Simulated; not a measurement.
# NbS(OH)3 (H₃NbO₃S): a spread of methods and bases

Aim: run NbS(OH)3 (H₃NbO₃S) under a spread of inputs, and see what each costs and gives.

Computed with an electronic-structure code, Gaussian basis. Level: the settings change from run to run.

2 further runs of the same task are left out: 2 set aside as unsound or not needed. Runs told in other sessions of the task aren't counted.

### 1 The geometry

The structure was relaxed beforehand with PBE0-D4/def2-SVP. Nb takes a core potential in def2 sets; no spin-orbit term is included.

8 atoms, charge 0, spin multiplicity 1.

Atoms are counted from 1 here; the program's logs count them from 0.

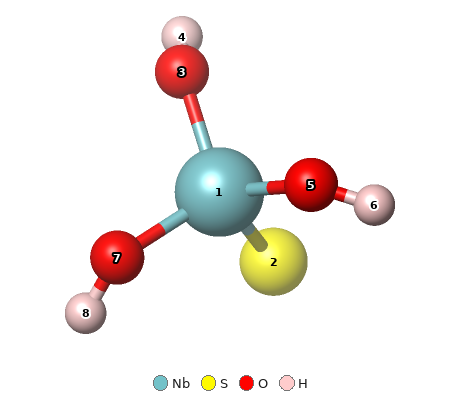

The geometry (niobium teal, sulfur yellow, oxygen red, hydrogen pink); atoms are numbered from 1 in the order of the file.

### 2 RPBE/def2-SVPD

Options: atoms shaken by 0.15 Å, the search for lower states set to full.

in.yaml reads:

```yaml
crystal:
  periodic: [false, false, false]
  atoms:
    - {symbol: Nb, position_ang: [0.236208, 0.011826, -0.023444]}
    - {symbol: S, position_ang: [0.264471, 0.200891, 2.086247]}
    - {symbol: O, position_ang: [1.838601, 0.374192, -0.368961]}
    - {symbol: H, position_ang: [2.636703, 0.617131, -0.399405]}
    - {symbol: O, position_ang: [-0.943312, 1.264060, -0.403667]}
    - {symbol: H, position_ang: [-1.691514, 2.044391, -0.069169]}
    - {symbol: O, position_ang: [-0.780478, -1.541184, -0.759126]}
    - {symbol: H, position_ang: [-0.828579, -2.462785, -0.225663]}
basis:
  gaussian: {orbitals: def2-SVPD}
hamiltonian: {xc: {name: RPBE}}
scf: {lower_state_search: full}
```

Command:

```sh
dft run in.yaml --threads 4 --pin off --events-out ev --progress --plain --max-ram 3916MiB
```

Output:

```text
Functional definition: RPBE
  name "RPBE"
  cite "Hammer, Hansen & Nørskov, Phys. Rev. B 59, 7413 (1999) doi:10.1103/PhysRevB.59.7413"
  cite "Perdew, Burke & Ernzerhof, Phys. Rev. Lett. 77, 3865 (1996) doi:10.1103/PhysRevLett.77.3865"
  parameter kappa = 0.804
  parameter beta = 0.06672455060314922
  exchange = rpbe_x(kappa = kappa, mu = beta*pi^2/3)
  correlation = pbe_c(beta = beta)
1294 factors; their error is unknown
mean field evaluation 1: about -18552.5810 eV, gradient 1.0e2 eV
mean field evaluation 2: about -18378.4207 eV, gradient 2.8e2 eV
mean field evaluation 4: about -18570.0449 eV, gradient 2.7e1 eV
mean field evaluation 8: about -18571.6704 eV, gradient 9.4e-1 eV
mean field evaluation 16: about -18571.6372 eV, gradient 2.7e-3 eV
mean field evaluation 32: about -18454.1273 eV, gradient 1.6e2 eV
mean field evaluation 64: about -18571.6372 eV, gradient 1.9e-2 eV
mean field -18571.63724208 eV, -682.4950803385 hartree, gradient 4.4e-5 eV, S^2 0.000000; 2 other end points of the search recorded, 0 dependent functions left out
reference -18571.63729686 eV, -682.4950823519 hartree; 28, 28 occupied and 126, 126 virtual orbitals, 1294 factors
Total energy: -18571.63729686 eV, -682.4950823519 hartree
```

It took 1.8 s on 4 threads of AMD EPYC 9R45, shared host.

### 3 wB97X/def2-SVP

in.yaml reads:

```yaml
crystal:
  periodic: [false, false, false]
  atoms:
    - {symbol: Nb, position_ang: [-0.000313, -0.000283, 0.049427]}
    - {symbol: S, position_ang: [0.008790, -0.014947, 2.201265]}
    - {symbol: O, position_ang: [1.739264, 0.314128, -0.589815]}
    - {symbol: H, position_ang: [2.591942, 0.461987, -0.170843]}
    - {symbol: O, position_ang: [-1.141946, 1.357643, -0.571656]}
    - {symbol: H, position_ang: [-1.696865, 2.017014, -0.145220]}
    - {symbol: O, position_ang: [-0.604889, -1.659415, -0.594417]}
    - {symbol: H, position_ang: [-0.895982, -2.476136, -0.178749]}
basis:
  gaussian: {orbitals: def2-SVP}
hamiltonian: {xc: {name: wB97X}}
```

Same command.

Output:

```text
Functional definition: wB97X
  name "wB97X"
  cite "Chai & Head-Gordon, J. Chem. Phys. 128, 084106 (2008) doi:10.1063/1.2834918"
  cite "Becke, J. Chem. Phys. 107, 8554 (1997) doi:10.1063/1.475007"
  parameter omega = 0.3/bohr
  parameter cx = 0.157706
  parameter cx1 = 0.726479
  parameter cx2 = 1.04760
  parameter cx3 = -5.70635
  parameter cx4 = 13.2794
  parameter css1 = -4.33879
  parameter css2 = 18.2308
  parameter css3 = -31.7430
  parameter css4 = 17.2901
  parameter cos1 = 2.37031
  parameter cos2 = -11.3995
  parameter cos3 = 6.58405
  parameter cos4 = -3.78132
  # The coefficients of nought are those of the uniform gas.
  exchange = spin_sum(e_x_unif_sr(omega)*poly(b97_u_x, 1 - cx, cx1, cx2, cx3, cx4)) + cx*exact_x_sr(omega)
      + exact_x_lr(omega)
  correlation = spin_sum(e_c_pw_same_spin*poly(b97_u_same, 1, css1, css2, css3, css4))
      + integral(e_c_pw_opposite_spin*poly(b97_u_opposite, 1, cos1, cos2, cos3, cos4))
1125 factors; their error is unknown
262 factors; integrals over basis functions are off by at most 6.4e-6 eV
mean field evaluation 1: about -18559.2847 eV, gradient 8.0e1 eV
mean field evaluation 2: about -18540.1322 eV, gradient 1.3e2 eV
mean field evaluation 4: about -18571.3124 eV, gradient 6.5e0 eV
mean field evaluation 8: about -18571.4410 eV, gradient 7.1e-2 eV
mean field evaluation 16: about -18571.4788 eV, gradient 1.6e-4 eV
mean field -18571.47880421 eV, -682.4892578543 hartree, gradient 4.8e-5 eV, S^2 0.000000; 0 other end points of the search recorded, 0 dependent functions left out
reference -18571.47874172 eV, -682.4892555577 hartree; 28, 28 occupied and 78, 78 virtual orbitals, 1125 factors
Total energy: -18571.47874172 eV, -682.4892555577 hartree
```

It took 1.5 s on 4 threads of AMD EPYC 9R45, shared host.

### 4 SVWN5/def2-mTZVP

This run has atoms shaken by 0.03 Å.

in.yaml reads:

```yaml
crystal:
  periodic: [false, false, false]
  atoms:
    - {symbol: Nb, position_ang: [0.016517, -0.001108, 0.067160]}
    - {symbol: S, position_ang: [0.001703, 0.018301, 2.245381]}
    - {symbol: O, position_ang: [1.714817, 0.295020, -0.596108]}
    - {symbol: H, position_ang: [2.548251, 0.471971, -0.189977]}
    - {symbol: O, position_ang: [-1.097672, 1.389987, -0.517242]}
    - {symbol: H, position_ang: [-1.671121, 1.989518, -0.102214]}
    - {symbol: O, position_ang: [-0.584110, -1.639848, -0.642556]}
    - {symbol: H, position_ang: [-0.875987, -2.475043, -0.177114]}
basis:
  gaussian: {orbitals: def2-mTZVP}
hamiltonian: {xc: {name: SVWN5}}
scf: {omitted_lower_state_checks: [starts]}
output: {forces: true}
```

Launched as before.

Output:

```text
Functional definition: SVWN5
  name "SVWN5"
  cite "Dirac, Proc. Camb. Phil. Soc. 26, 376 (1930) doi:10.1017/S0305004100016108"
  cite "Slater, Phys. Rev. 81, 385 (1951) doi:10.1103/PhysRev.81.385"
  cite "Vosko, Wilk & Nusair, Can. J. Phys. 58, 1200 (1980) doi:10.1139/p80-159"
  exchange = slater_x
  correlation = vwn5_c
these checks for a lower state are left out or cut short: starts
1119 factors; their error is unknown
mean field evaluation 1: about -18481.2595 eV, gradient 1.1e2 eV
mean field evaluation 2: about -18214.3936 eV, gradient 3.4e2 eV
mean field evaluation 4: about -18497.7073 eV, gradient 3.7e1 eV
mean field evaluation 8: about -18500.8854 eV, gradient 1.7e0 eV
mean field evaluation 16: about -18500.8707 eV, gradient 1.2e-2 eV
mean field -18500.87065982 eV, -679.8944564080 hartree, gradient 5.2e-6 eV, S^2 0.000000; 0 other end points of the search recorded, 0 dependent functions left out
the calculation of the forces begins
reference -18500.87073455 eV, -679.8944591542 hartree; 28, 28 occupied and 108, 108 virtual orbitals, 1119 factors
Total energy: -18500.87073455 eV, -679.8944591542 hartree
Atom 0 at     0.016517    -0.001108     0.067160 Å, force    -0.937288    -0.073181     1.077496 eV/Å
Atom 1 at     0.001703     0.018301     2.245381 Å, force     0.078184    -0.127753    -0.237279 eV/Å
Atom 2 at     1.714817     0.295020    -0.596108 Å, force    -0.194508    -0.074620    -1.233955 eV/Å
Atom 3 at     2.548251     0.471971    -0.189977 Å, force     1.480527     0.322078     0.790488 eV/Å
Atom 4 at    -1.097672     1.389987    -0.517242 Å, force     1.343650    -1.395869    -1.628507 eV/Å
Atom 5 at    -1.671121     1.989518    -0.102214 Å, force    -1.606506     1.687693     1.327621 eV/Å
Atom 6 at    -0.584110    -1.639848    -0.642556 Å, force    -0.478182    -1.293672     0.340730 eV/Å
Atom 7 at    -0.875987    -2.475043    -0.177114 Å, force     0.314123     0.955324    -0.436594 eV/Å
Dipole moment:     0.024708    -0.014257    -0.110203 e Å
Checks for a lower state left out: starts
```

Run time: 0.55 s. Hardware: 4 threads of AMD EPYC 9R45, shared host.

Largest force 2.682 eV/Å, dipole 0.55 D.

### 5 The runs in one table

```csv
level,charge,multiplicity,geometry,functions,energy (eV),time
RPBE/def2-SVPD,0,1,shaken,154,-18571.637,1.8 s
wB97X/def2-SVP,0,1,relaxed,106,-18571.479,1.5 s
SVWN5/def2-mTZVP,0,1,shaken,136,-18500.871,0.55 s
```

### 6 Results

| quantity | value |
| --- | --- |
| runs | 3 |
| quickest | SVWN5/def2-mTZVP, 0.55 s |
| slowest | RPBE/def2-SVPD, 1.8 s |

**Reading.** The runs differ in state or geometry as well as level, so their energies can't be set against each other. Run time spans a factor of 3, from SVWN5/def2-mTZVP to RPBE/def2-SVPD. The jobs differ in tasks and options as well as level.
